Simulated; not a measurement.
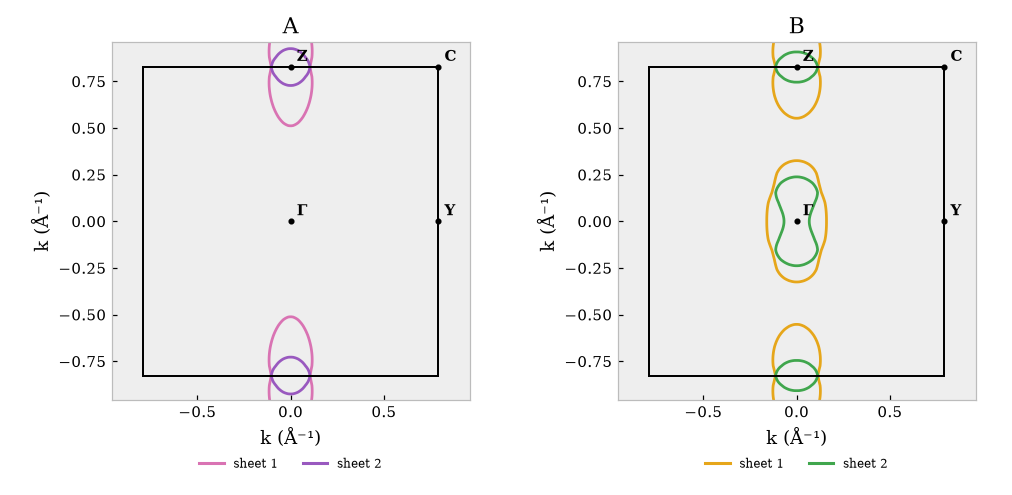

Constant-energy contours of one free-standing NbIO₂ layer cut from the bulk crystal (space group of the slab cell P2_1/m) near its two band edges (0.10 eV into the valence band, 0.20 eV into the conduction band), in unknown order.

Method: DFT PBE, scalar-relativistic, plane waves, PAW; levels and slopes on a dense k mesh at the converged density. No spin polarisation. k mesh for the levels: 30×32×1. Cell and positions as given, without relaxation (largest force 0.4 eV/Å). The cell comes from a database of computed structures, not from a measurement.

Masses come from a second pass at points close to the extrema; at the energies drawn a band may no longer be parabolic.

> Which panel shows the holes and which the electrons?

A shows the valence band (holes), B the conduction band (electrons).

> Describe the extrema and the gap.

Valence band (extrema up to 0.10 eV from the edge): two equivalent maxima on the Γ–Z line, principal masses 0.49 and 1.34 mₑ. Band 42 forms the valence edge; band 41 begins 0.03 eV lower (at Z). The surfaces also take in Z, where this band lies 0.03 eV below its edge, so they needn't be separate pockets.
Conduction band (extrema up to 0.20 eV from the edge): one minimum at Γ, principal masses 0.46 and 2.63 mₑ; two equivalent minima on the Γ–Z line, 0.12 eV above the edge, principal masses 0.83 and 1.21 mₑ. Band 43 forms the conduction edge; band 44 begins 0.12 eV higher (on the Γ–Z line). The surfaces also take in Z, where this band lies 0.15 eV above its edge.
The gap is indirect, 1.02 eV at this level of theory (semilocal functionals give gaps that are too small, and can reorder valleys that lie close).

Spin-orbit coupling, left out here, can change the gap, its kind, the place of the band edges and the masses, since the compound holds Nb and I.

Time for the whole run: 2.8 min on 2 threads of Arm Neoverse V2 (shared host), peak memory 1.9 GiB.
